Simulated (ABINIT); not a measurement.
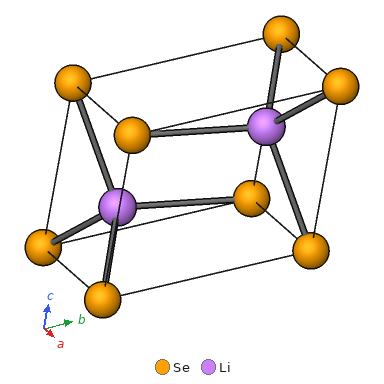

System: Li₂Se, space group Fm-3m (No. 225). The picture shows the cell.

Input of the run:
```
# Datasets
ndtset 3

# Pseudopotentials
pp_dirpath "./"
pseudos "Se.upf, Li.upf"

# Structure
acell 3*1.0
rprim
     0.0000000000     5.6739026892     5.6739026892
     5.6739026892     0.0000000000     5.6739026892
     5.6739026892     5.6739026892     0.0000000000
ntypat 2
znucl 34 3
natom 3
typat 1 2 2
xred
            0.0            0.0            0.0
            3/4            3/4            3/4
            1/4            1/4            1/4

# Plane-wave basis
ecut 40.0

# k points
ngkpt 4 4 4
nshiftk 4
shiftk
     0.5000000000     0.5000000000     0.5000000000
     0.5000000000     0.0000000000     0.0000000000
     0.0000000000     0.5000000000     0.0000000000
     0.0000000000     0.0000000000     0.5000000000

# Exchange and correlation
ixc 7

# Bands and occupations
nband 11
occopt 1

# SCF cycle
nstep 80
diemac 6.0

# Output
prteig 0
prtebands 0
prtwf 0
prtden 0
prtpot 0

# Dataset 1: ground state
kptopt1 1
tolvrs1 1.0e-15
prtwf1 1

# Dataset 2: derivatives of the wave functions by k
iscf2 -3
rfelfd2 2
rfdir2 1 1 1
getwfk2 1
kptopt2 2
nqpt2 1
qpt2 0.0 0.0 0.0
tolwfr2 1.0e-18
prtwf2 1

# Dataset 3: response at q = 0 to electric field
rfelfd3 3
rfdir3 1 1 1
getwfk3 1
getddk3 2
kptopt3 2
nqpt3 1
qpt3 0.0 0.0 0.0
tolvrs3 1.0e-8
```

Command:
```bash
abinit run.abi > log 2>&1
mrgddb < mrgddb.in > mrgddb.log 2>&1
anaddb anaddb.abi > anaddb.log 2>&1
```

Computed with ABINIT 10.8.3: Born effective charges by linear response at the zone centre, in units of the proton charge, Cartesian axes of the given cell; plane-wave DFT, no spin polarisation. Level: LDA.

```
         setting                                 value
          k mesh                                 4×4×4
     occupations                                 fixed
      potentials  PseudoDojo NC SR LDA v0.4.1 standard
     wave cutoff                               1088 eV
program settings                 cutoff over hint 0.93
```

Describe the result: the mean Born effective charge of each atom. The cases: Se; Li 1; Li 2.

The largest in size is that of Se, −1.91 e, and the charges add up to 0.00 e. The charges are isotropic.

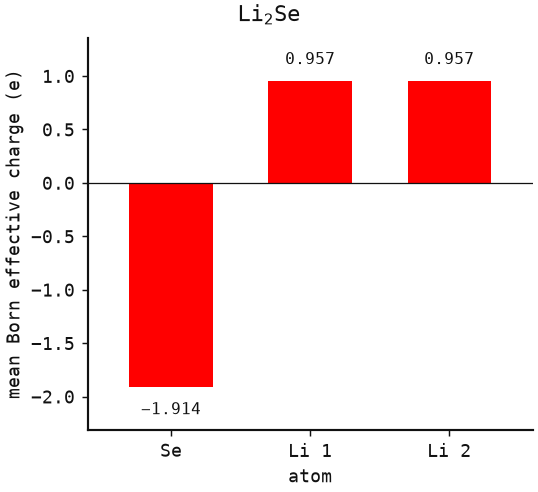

Limits of the calculation: shifted mesh, misses the zone centre.

Cost: the ABINIT run behind this (3 atoms in its input) took 12 min of wall time on one thread of Arm Neoverse V1. The host was shared with other jobs, which can slow a run.
